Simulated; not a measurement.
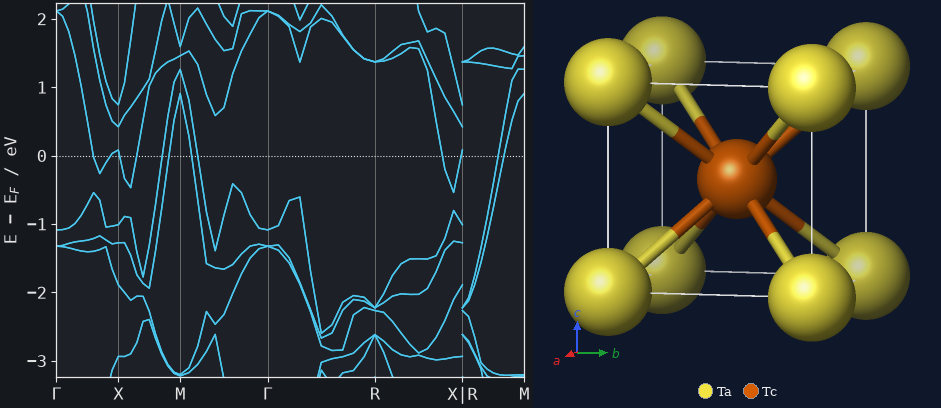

Band structure, beside the structure. Energies are counted from the Fermi level.

The input:

```
crystal:
  lattice:
    - [3.1719985275, 0.0, 0.0]
    - [0.0, 3.1719985275, 0.0]
    - [0.0, 0.0, 3.1719985275]
  atoms:
    - { symbol: Ta, position: [0.0, 0.0, 0.0] }
    - { symbol: Tc, position: [0.5, 0.5, 0.5] }
basis:
  ecutwfc: 600
  ecutrho_ratio: 5
kpoints:
  mp_grid: { grid: [8, 8, 8] }
  band_path:
    path:
      - [[0.0, 0.0, 0.0], [0.0, 0.5, 0.0], [0.5, 0.5, 0.0], [0.0, 0.0, 0.0], [0.5, 0.5, 0.5], [0.0, 0.5, 0.0]]
      - [[0.5, 0.5, 0.5], [0.5, 0.5, 0.0]]
    npoints: 10
hamiltonian:
  xc: pbesol
scf:
  occupations: { method: gaussian, width: 0.05 }
output:
  forces: true
  stress: true
  eigenvalues: true
  populations: true
  eigenstates:
    nscf_kmesh: { grid: [16, 16, 16] }
    de_dk: true
    e_range: [-2.5, 2.5]
  write_density: true
  write_potential: true
  elf: true
  volumetric_format: npy
magnetization:
  noncollinear: true
  spin_orbit: true
```

Launched with:
```bash
dft run input.yaml --threads 4 --pin off --max-ram 9216MiB --backend cpu --events-out ev --progress --plain --runs-dir out
```

Is there a gap at the Fermi level?

A metal: 6 spinor bands cross the Fermi level along this path (the two partners of a degenerate pair count as two).

On which lines of the path do bands cross the Fermi level?

Bands cross the Fermi level on Γ–X, X–M, M–Γ, R–X and R–M, and not on Γ–R.

Which levels at M lie nearest to the Fermi level?

At M the nearest levels lie 3.20 eV below and 0.91 eV above the Fermi level.

Run time: the PBEsol single point with spin-orbit coupling behind this (2 atoms in its input) needed 18 s of wall time on 4 threads of Intel Xeon Platinum 8488C (Sapphire Rapids), with a peak memory of 0.7 GiB. The host was shared, so the time is rough. The program was a development build.
